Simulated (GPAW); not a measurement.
## Monolayer T-PtS2: surface electronic structure

Aim: the bands that angle-resolved photoemission would see on monolayer T-PtS2, and the vacuum level. Spin–orbit coupling is left out of the bands unless a step names it.

Calculated with GPAW 26.7.0; DFT, PBEsol, PAW datasets of GPAW, plane waves, scalar-relativistic.

## Step 1: Starting point

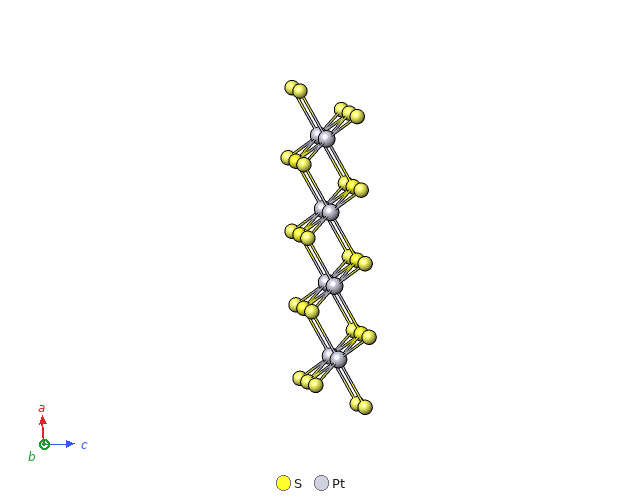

The cell as given, from the side, with the c axis across the page (sulfur yellow, platinum light grey). 3×1×1 cells are drawn. Some periodic images of atoms are drawn too.

The cell holds 3 atoms: 2 S and 1 Pt. Its edges and angles: a = 3.543 Å, b = 3.543 Å, c = 17.288 Å, α = 90.0°, β = 90.0°, γ = 120.0°. It derives from PtS2. How the cell was made: sheets cut from a layered crystal; 1 sheet. Regions: L1, 1 atom (1 S); L2, 1 atom (1 Pt); L3, 1 atom (1 S). Vacuum lies along c.

Coordinates:

```xyz
3
Lattice="3.5432 0.0000 0.0000 -1.7716 3.0685 0.0000 0.0000 0.0000 17.2876" Properties=species:S:1:pos:R:3
S     0.0000    2.0457    9.7876
Pt    0.0000    0.0000    8.6438
S     1.7716    1.0228    7.5000
```

## Step 2: Relaxing the atoms

Levels and vacuum steps follow bond lengths, so the atoms are relaxed first.

The input, run.py:

```python
import json
import numpy as np
from ase import Atoms
from ase.parallel import paropen
from gpaw import GPAW, PW, FermiDirac, Mixer, MixerDif, setup_paths
from ase.constraints import FixAtoms
from ase.optimize import BFGS

setup_paths.insert(0, '.')
atoms = Atoms(['S', 'Pt', 'S'],
              cell=[[3.5432, 0.0, 0.0], [-1.7716, 3.068501, 0.0], [0.0, 0.0, 17.287615]],
              scaled_positions=[[0.333333, 0.666667, 0.566163], [0.0, 0.0, 0.5], [0.666667, 0.333333, 0.433837]],
              pbc=(True, True, True))
params = dict(mode=PW(420),
              xc='PBEsol',
              kpts={'size': (6, 6, 1), 'gamma': True},
              occupations=FermiDirac(0.02),
              nbands=-8,
              maxiter=200,
              txt='gs.txt',
              mixer=Mixer(0.05, 8, 80))
atoms.calc = calc = GPAW(**params)
opt = BFGS(atoms, trajectory='relax.traj', logfile='relax.log')
done = opt.run(fmax=0.03, steps=45)
atoms.get_potential_energy()
ef = calc.get_fermi_level()
nk, ns = len(calc.get_ibz_k_points()), calc.get_number_of_spins()
out = dict(free=atoms.get_potential_energy(force_consistent=True), ef=ef, nel=calc.get_number_of_electrons(), cell=atoms.cell[:], frac=atoms.get_scaled_positions(wrap=False),
           eig=[[calc.get_eigenvalues(k, s) for k in range(nk)] for s in range(ns)], forces=atoms.get_forces(apply_constraint=False), done=bool(done))
out['v'] = calc.get_electrostatic_potential().mean(axis=(0, 1))
with paropen('out.json', 'w') as f:
    json.dump(out, f, default=lambda a: a.tolist())
```

Command:

```
$ gpaw-setup -f PBEsol S > setup.log
$ gpaw-setup -f PBEsol Pt > setup.log
$ OMP_NUM_THREADS=1 mpirun -n 4 gpaw python run.py > run.log
```

Numbers of over 12 decimals in the logs are rounded to 6 here.

The program printed:

```text
__  _  _
 | _ |_)|_||  |
 |__||  | ||/\| - 26.7.0

units:  Angstrom and eV
cores:  4
OpenMP: True

Versions:

Paths:

Git-hashes:

OMP_NUM_THREADS: 1

Environment variables:
  GPAW_CPUPY:          False
  GPAW_DEBUG:          False
  GPAW_MPI_BACKEND:    cgpaw
  GPAW_MPI_OPTIONS:    None
  GPAW_NO_C_EXTENSION: False
  GPAW_NO_GPU_MPI:     False
  GPAW_TRACE:          False
  GPAW_USE_GPUS:       False

Input parameters:
  mode=PW(ecut=420.0),
  kpts=MonkhorstPack(size=(6, 6, 1), gamma=True),
  maxiter=200,
  mixer=Pulay(name='pulay', nmaxold=8, beta=0.05, weight=80, sigma=0.015, g_ss=None),
  nbands=-8,
  occupations=Occupations(name='fermi-dirac', width=0.02, fixmagmom=False),
  xc=XC(name='PBEsol')

Diagonalizing LCAO Hamiltonian
Converting LCAO to pw mode

         S

       Pt   S

Atoms  # Å, Bohr magnetons
|   | symbol |         x |        y |        z |    initial magnetic moments |
|---|--------|-----------|----------|----------|-----------------------------|
| 0 |      S | -0.000002 | 2.045668 | 9.787608 | ( 0.0000,  0.0000,  0.0000) |
| 1 |     Pt |  0.000000 | 0.000000 | 8.643807 | ( 0.0000,  0.0000,  0.0000) |
| 2 |      S |  1.771602 | 1.022833 | 7.500007 | ( 0.0000,  0.0000,  0.0000) |

Unit cell  # Å
| periodic |         x |        y |         z |   lengths |     angles |
|----------|-----------|----------|-----------|-----------|------------|
|      yes |  3.543200 | 0.000000 |  0.000000 |  3.543200 |  90.000000 |
|      yes | -1.771600 | 3.068501 |  0.000000 |  3.543200 |  90.000000 |
|      yes |  0.000000 | 0.000000 | 17.287615 | 17.287615 | 120.000002 |

Number of symmetries: 2
Symmetry operations  # r_c * U_cc + t_c -> r_c
|   | kind |            matrix            |
|---|------|------------------------------|
| 0 |  E   |  1, 0, 0,  0, 1, 0,  0, 0, 1 |
| 1 |  i   | -1, 0, 0,  0,-1, 0,  0, 0,-1 |

BZ-sampling:
  Number of BZ points: 36
  Number of IBZ points: 20

  Monkhorst-Pack size: [6, 6, 1]
  Monkhorst-Pack shift: [0.083333, 0.083333, 0.0]

K-points  # in reciprocal-cell coordinates
|     |                                coordinates |     weight |
|-----|--------------------------------------------|------------|
|   0 | (  0.00000000,   0.00000000,   0.00000000) | 0.02777778 |
|   1 | (  0.00000000,   0.16666667,   0.00000000) | 0.05555556 |
|   2 | (  0.00000000,   0.33333333,   0.00000000) | 0.05555556 |
|   3 | (  0.00000000,   0.50000000,   0.00000000) | 0.02777778 |
|   4 | (  0.16666667,  -0.33333333,   0.00000000) | 0.05555556 |
|   5 | (  0.16666667,  -0.16666667,   0.00000000) | 0.05555556 |
|   6 | (  0.16666667,   0.00000000,   0.00000000) | 0.05555556 |
|   7 | (  0.16666667,   0.16666667,   0.00000000) | 0.05555556 |
|   8 | (  0.16666667,   0.33333333,   0.00000000) | 0.05555556 |
|   9 | (  0.16666667,   0.50000000,   0.00000000) | 0.05555556 |
| ... |                                            |            |
|  19 | (  0.50000000,   0.50000000,   0.00000000) | 0.02777778 |

Plane wave coefficients: 3692
Cutoff: 420.0 eV

Spin-components: 1 (collinear spins)
Bands:           22
Projectors:      16
Spin-degeneracy: 2
Datatype:        complex128

  Storage: CPU
  Wave functions: 25_618_560 bytes (6_404_640 per core)
  Projectors: 26_783_040 bytes (6_695_760 per core)

Parallelization:
  kpt:    4
  domain: 1
  band:   1

Density:
  Valence electrons: 28.0
  Components: 1
  Grid points: [18 18 84]
  Charge: 0.0  # |e|

Potential:
  Grid points: [18 18 84]

species:
  S:
    name:    Sulfur
    Z:       16.0
    valence: 6
    core:    10
    charge:  0.0  # [|e|]
    compensation charges:
      type: gauss
      rc: 0.24  # [Å]
      lmax: 2
    cutoffs:
      filter: 1.77  # [Å]
      core: 1.66  # [Å]
    projectors
    | kind |    occ | energy [eV] | rcut [Å] |
    |------|--------|-------------|----------|
    |   3s |  2.000 |     -17.192 |    0.974 |
    |   3p |  4.000 |      -6.978 |    0.979 |
    |    s |        |      10.020 |    0.974 |
    |    p |        |      20.234 |    0.979 |
    |    d |        |       0.000 |    0.900 |

    Using partial waves for S as LCAO basis

  Pt:
    name:    Platinum
    Z:       78.0
    valence: 16
    core:    62
    charge:  0.0  # [|e|]
    compensation charges:
      type: gauss
      rc: 0.41  # [Å]
      lmax: 2
    cutoffs:
      filter: 2.26  # [Å]
      core: 2.26  # [Å]
    projectors
    | kind |    occ | energy [eV] | rcut [Å] |
    |------|--------|-------------|----------|
    |   6s |  1.000 |      -5.666 |    1.307 |
    |   5p |  6.000 |     -56.073 |    1.371 |
    |   6p |  0.000 |      -0.783 |    1.371 |
    |   5d |  9.000 |      -6.179 |    1.307 |
    |    s |        |      21.545 |    1.307 |
    |    d |        |      21.032 |    1.307 |

    Using partial waves for Pt as LCAO basis

Reference energy: -521915.989661  # eV

eigensolver:
  PPCG
  Converge bands: occupied
  niter=2

density mixing:
  Pulay-Mixer
  Linear mixing parameters: 0.05
  Old densities: 8
  Fourier metric: weight=80, sigma=0.015

occupation numbers:
  Fermi-Dirac:
    width: 0.0200  # eV

poisson solver:
  ecut: 3360.0  # eV

xc functional:
  name: PBEsol with 2 nearest neighbor stencil

Initialization done in: 1.358 s

convergence criteria:
- Maximum [total energy] change in last 3 cyles: 0.0005 eV / valence electron
- Maximum integral of absolute [dens]ity change: 0.0001 electrons / valence electron
- Maximum integral of absolute [eigenst]ate change: 4e-08 eV^2 / valence electron
maximum number of iterations: 200

SCF iterations
|iter     |     time |      energy | eigst |  dens |
|---------|----------|-------------|-------|-------|
|iter:   1|       0s |  -18.635235 | +0.37 |       |
|iter:   2|       0s |  -18.125295 | -1.20 | -1.05 |
|iter:   3|       0s |  -17.203591 | -0.93 | -1.12 |
|iter:   4|       1s |  -17.160023 | -2.29 | -1.46 |
|iter:   5|       1s |  -17.093799 | -2.53 | -1.52 |
|iter:   6|       1s |  -17.097121 | -2.51 | -2.00 |
|iter:   7|       2s |  -17.081429 | -2.86 | -2.02 |
|iter:   8|       2s |  -17.081527 | -4.27 | -2.91 |
|iter:   9|       2s |  -17.081689c| -4.46 | -3.00 |
|iter:  10|       2s |  -17.081710c| -5.09 | -3.45 |
|iter:  11|       3s |  -17.081723c| -5.43 | -3.73 |
|iter:  12|       3s |  -17.081729c| -5.81 | -4.00c|
|iter:  13|       3s |  -17.081729c| -6.45 | -4.35c|
|iter:  14|       4s |  -17.081731c| -6.32 | -4.44c|
|iter:  15|       4s |  -17.081731c| -7.11 | -5.04c|
|iter:  16|       4s |  -17.081731c| -7.45c| -5.28c|

Converged in 16 steps
SCF loop duration: 4.669 s (0.292 s/step)
[...]
|iter:   5|       6s |  -17.105129c| -4.40 | -3.10 |
|iter:   6|       6s |  -17.104980c| -4.65 | -3.12 |
|iter:   7|       6s |  -17.104953c| -5.63 | -3.45 |
|iter:   8|       7s |  -17.104947c| -6.27 | -3.63 |
|iter:   9|       7s |  -17.104947c| -7.58c| -4.31c|

Converged in 9 steps
SCF loop duration: 2.603 s (0.289 s/step)
Energy contributions relative to reference atoms: (reference = -521915.989661)

Energy contributions:
  Kinetic:           5.277769
  Coulomb:          -7.121861
  Zero:             -0.454280
  External:          0.000000
  Xc:              -14.806575
  Entropy:           0.000000
  Spinorbit:         0.000000
  ----------------------------
  Free energy:     -17.104947
  Extrapolated:    -17.104947

dipole moment: (-6.156439, -10.663264, 0.000560)  # |e|*Ang

Fermi level: -1.324
Eigenvalues  # (at kpt = [0.000, 0.000, 0.000])
| band index |      eig [eV] | occ [0-2] |
|------------|---------------|-----------|
[...]
|        ... |               |           |
[...]
Gap: 2.047 eV
Transition (v -> c):
  (s=0, k=4, n=13, [0.17, -0.33, 0.00]) -> (s=0, k=6, n=14, [0.17, 0.00, 0.00])
Direct/indirect transitions are different
Direct gap: 2.114 eV
Transition at: (s=0, k=7, n=13, [0.17, 0.17, 0.00])

Forces  # eV/Ang
|        x |        y |        z |
|----------|----------|----------|
|  0.00003 | -0.00008 |  0.77314 |  # S    0
|  0.00000 |  0.00000 |  0.00000 |  # Pt   1
| -0.00003 |  0.00008 | -0.77314 |  # S    2

Force computation time: 0.026  # s

         S

       Pt
            S

Atoms  # Å, Bohr magnetons
|   | symbol |        x |         y |        z |    initial magnetic moments |
|---|--------|----------|-----------|----------|-----------------------------|
| 0 |      S | 0.000001 |  2.045661 | 9.860283 | ( 0.0000,  0.0000,  0.0000) |
| 1 |     Pt | 0.000000 | -0.000000 | 8.643807 | ( 0.0000,  0.0000,  0.0000) |
| 2 |      S | 1.771599 |  1.022840 | 7.427332 | ( 0.0000,  0.0000,  0.0000) |

Unit cell  # Å
| periodic |         x |        y |         z |   lengths |     angles |
|----------|-----------|----------|-----------|-----------|------------|
|      yes |  3.543200 | 0.000000 |  0.000000 |  3.543200 |  90.000000 |
|      yes | -1.771600 | 3.068501 |  0.000000 |  3.543200 |  90.000000 |
|      yes |  0.000000 | 0.000000 | 17.287615 | 17.287615 | 120.000002 |

Initialization done in: 0.096 s

convergence criteria:
- Maximum [total energy] change in last 3 cyles: 0.0005 eV / valence electron
- Maximum integral of absolute [dens]ity change: 0.0001 electrons / valence electron
- Maximum integral of absolute [eigenst]ate change: 4e-08 eV^2 / valence electron
maximum number of iterations: 200

SCF iterations
|iter     |     time |      energy | eigst |  dens |
|---------|----------|-------------|-------|-------|
|iter:   1|       7s |  -17.274554 | -1.52 |       |
|iter:   2|       8s |  -17.245794 | -3.32 | -1.83 |
|iter:   3|       8s |  -17.173507 | -2.48 | -1.91 |
|iter:   4|       8s |  -17.163611 | -3.45 | -2.21 |
|iter:   5|       9s |  -17.150463 | -3.01 | -2.46 |
|iter:   6|       9s |  -17.148374 | -3.18 | -2.44 |
|iter:   7|       9s |  -17.146839c| -3.72 | -2.68 |
|iter:   8|       9s |  -17.146623c| -4.97 | -2.94 |
|iter:   9|      10s |  -17.146618c| -5.89 | -3.58 |
|iter:  10|      10s |  -17.146615c| -6.68 | -3.67 |
|iter:  11|      10s |  -17.146615c| -7.23 | -4.28c|
|iter:  12|      10s |  -17.146615c| -7.47c| -4.53c|

Converged in 12 steps
SCF loop duration: 3.409 s (0.284 s/step)
Energy contributions relative to reference atoms: (reference = -521915.989661)

Energy contributions:
  Kinetic:          -1.912465
  Coulomb:          -1.235187
  Zero:             -0.431136
  External:          0.000000
  Xc:              -13.567827
  Entropy:          -0.000000
  Spinorbit:         0.000000
  ----------------------------
  Free energy:     -17.146615
  Extrapolated:    -17.146615

dipole moment: (-6.147678, -10.648089, 0.000056)  # |e|*Ang

Fermi level: -2.136
Eigenvalues  # (at kpt = [0.000, 0.000, 0.000])
| band index |      eig [eV] | occ [0-2] |
|------------|---------------|-----------|
[...]
|        ... |               |           |
[...]
Gap: 2.033 eV
Transition (v -> c):
  (s=0, k=7, n=13, [0.17, 0.17, 0.00]) -> (s=0, k=5, n=14, [0.17, -0.17, 0.00])
Direct/indirect transitions are different
Direct gap: 2.074 eV
Transition at: (s=0, k=5, n=13, [0.17, -0.17, 0.00])

Forces  # eV/Ang
|        x |        y |        z |
|----------|----------|----------|
| -0.00000 | -0.00006 | -0.04404 |  # S    0
|  0.00000 |  0.00000 |  0.00000 |  # Pt   1
|  0.00000 |  0.00006 |  0.04404 |  # S    2

Force computation time: 0.025  # s

         S

       Pt
            S

Atoms  # Å, Bohr magnetons
|   | symbol |        x |         y |        z |    initial magnetic moments |
|---|--------|----------|-----------|----------|-----------------------------|
| 0 |      S | 0.000001 |  2.045660 | 9.857099 | ( 0.0000,  0.0000,  0.0000) |
| 1 |     Pt | 0.000000 | -0.000000 | 8.643807 | ( 0.0000,  0.0000,  0.0000) |
| 2 |      S | 1.771599 |  1.022841 | 7.430516 | ( 0.0000,  0.0000,  0.0000) |

Unit cell  # Å
| periodic |         x |        y |         z |   lengths |     angles |
|----------|-----------|----------|-----------|-----------|------------|
|      yes |  3.543200 | 0.000000 |  0.000000 |  3.543200 |  90.000000 |
|      yes | -1.771600 | 3.068501 |  0.000000 |  3.543200 |  90.000000 |
|      yes |  0.000000 | 0.000000 | 17.287615 | 17.287615 | 120.000002 |

Initialization done in: 0.094 s

convergence criteria:
- Maximum [total energy] change in last 3 cyles: 0.0005 eV / valence electron
- Maximum integral of absolute [dens]ity change: 0.0001 electrons / valence electron
- Maximum integral of absolute [eigenst]ate change: 4e-08 eV^2 / valence electron
maximum number of iterations: 200

SCF iterations
|iter     |     time |      energy | eigst |  dens |
|---------|----------|-------------|-------|-------|
|iter:   1|      11s |  -17.147144c| -4.07 |       |
|iter:   2|      11s |  -17.147056c| -5.86 | -3.10 |
|iter:   3|      11s |  -17.146835c| -4.95 | -3.17 |
|iter:   4|      12s |  -17.146804c| -5.97 | -3.48 |
|iter:   5|      12s |  -17.146766c| -5.64 | -3.74 |
|iter:   6|      12s |  -17.146756c| -6.01 | -3.73 |
|iter:   7|      13s |  -17.146756c| -7.65c| -4.13c|

Converged in 7 steps
SCF loop duration: 2.020 s (0.289 s/step)
Energy contributions relative to reference atoms: (reference = -521915.989661)

Energy contributions:
  Kinetic:          -1.573520
  Coulomb:          -1.510496
  Zero:             -0.432402
  External:          0.000000
  Xc:              -13.630338
  Entropy:          -0.000000
  Spinorbit:         0.000000
  ----------------------------
  Free energy:     -17.146756
  Extrapolated:    -17.146756

dipole moment: (-6.148372, -10.649292, -0.001464)  # |e|*Ang

Fermi level: -2.096
Eigenvalues  # (at kpt = [0.000, 0.000, 0.000])
| band index |      eig [eV] | occ [0-2] |
|------------|---------------|-----------|
[...]
|        ... |               |           |
[...]
|         14 |         0.675 |     0.000 |
|         15 |         0.675 |     0.000 |
|         16 |         2.881 |     0.000 |
|         17 |         3.103 |     0.000 |
|         18 |         3.703 |     0.000 |
|         19 |         3.972 |     0.000 |
|         20 |         5.265 |     0.000 |
|         21 |         5.762 |     0.000 |

Gap: 2.035 eV
Transition (v -> c):
  (s=0, k=7, n=13, [0.17, 0.17, 0.00]) -> (s=0, k=5, n=14, [0.17, -0.17, 0.00])
Direct/indirect transitions are different
Direct gap: 2.079 eV
Transition at: (s=0, k=5, n=13, [0.17, -0.17, 0.00])

Forces  # eV/Ang
|        x |        y |        z |
|----------|----------|----------|
| -0.00001 | -0.00004 | -0.02489 |  # S    0
|  0.00000 |  0.00000 |  0.00000 |  # Pt   1
|  0.00001 |  0.00004 |  0.02489 |  # S    2

Force computation time: 0.025  # s
```

It took 16 s on 4 MPI ranks of AMD EPYC 9R45, shared host; 63 s of CPU time.

Step by step:

| step | energy less that of the first step (eV) | largest force (eV/Å) |
| --- | --- | --- |
| 1 | 0.0000 | 0.9509 |
| 2 | -0.0232 | 0.7731 |
| 3 | -0.0649 | 0.0440 |
| 4 | -0.0650 | 0.0249 |

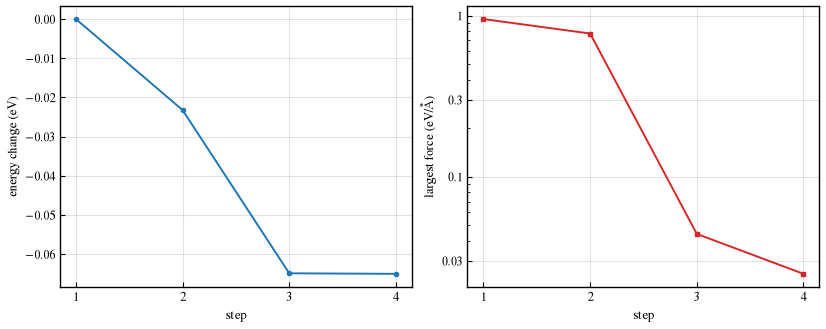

Energy and largest force along the relaxation.

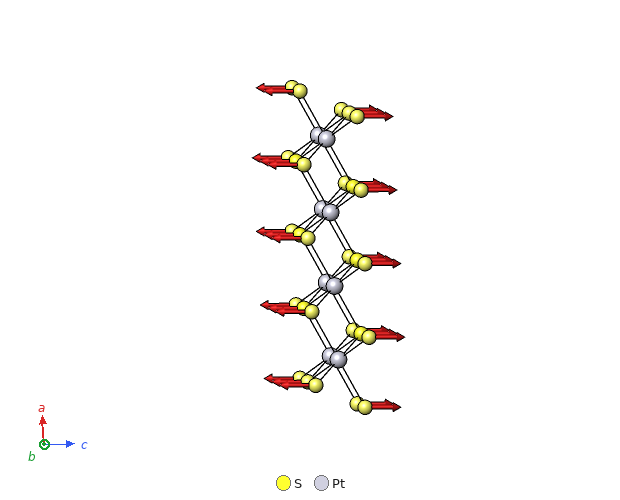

Displacements in the relaxation, exaggerated; the longest in the cell stands for 0.07 Å. 3×1×1 cells are drawn. Some periodic images of atoms are drawn too.

The atoms that moved most (Å):

| atom | dx | dy | dz | length |
| --- | --- | --- | --- | --- |
| S1 | 0.000 | 0.000 | 0.069 | 0.069 |
| S3 | 0.000 | 0.000 | -0.069 | 0.069 |

The relaxed structure:

```xyz
3
Lattice="3.5432 0.0000 0.0000 -1.7716 3.0685 0.0000 0.0000 0.0000 17.2876" Properties=species:S:1:pos:R:3
S     0.0000    2.0457    9.8571
Pt    0.0000    0.0000    8.6438
S     1.7716    1.0228    7.4305
```

A gap read on the k-mesh alone can miss the band edges.

Numbers from this step:

```
free energy                                                         : -17.15 eV
Fermi energy                                                        : -2.096 eV
gap on the k-mesh                                                   : 2.035 eV
ionisation potential, upper face                                    : 6.353 eV
upper vacuum level less the lowest empty level (Kohn–Sham affinity) : 4.318 eV
ionisation potential, lower face                                    : 6.353 eV
```

The relaxation ends 22 meV an atom lower, with a reported largest force of 0.025 eV/Å.

[end of part 1 of 3]

[Logs are printed without paths, hosts, clocks, repeated set-up lines and the standing remarks that a program may print on its own settings, such as how far it seeks lower states.]

[Hosts, paths, dates, database ids (printed as entryN), source tags and the programs' standing remarks are cut or masked in the printed files.]

[Maps of the electrostatic potential energy from the unnamed code leave out the sawtooth potential of an applied field or a dipole correction, so their vacuum need not be flat; work functions include it.]
